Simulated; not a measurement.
# Bands of Cs₃Pb₂Br₇ along high-symmetry lines

A slab with the composition Cs₃Pb₂Br₇, 11.7 Å thick, a = 5.870 Å in the plane. The plot shows bands computed with LDA and spin–orbit coupling (a plane-wave cutoff of 420 eV and 6 × 6 × 1 k-points). Zero is the top of the valence band.

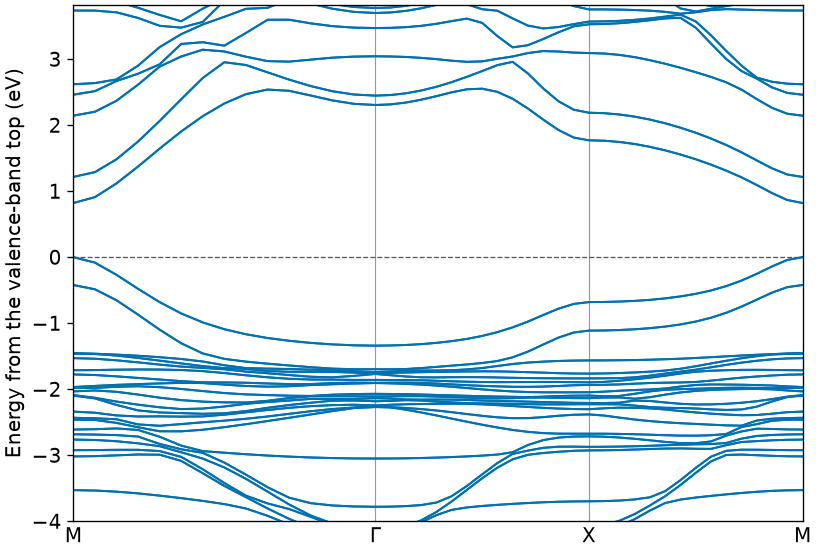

Both band edges lie at M on this path. The smallest gap on the path, 0.82 eV, is a vertical one to within 0.01 eV. LDA as a rule gives too small a gap, so the measured one is probably larger.

```
point  highest filled (eV)  lowest empty (eV)  difference (eV)
    M                 0.00               0.82             0.82
    Γ                −1.34               2.31             3.65
    X                −0.68               1.77             2.45
```

Cost of the run (SCF and bands, LDA, spin-orbit, Cs3Pb2Br7, 12 atoms, k-mesh 6×6×1, cutoff 420 eV): 12 min of wall time on 4 threads of Intel Xeon at 2.70GHz, shared host.
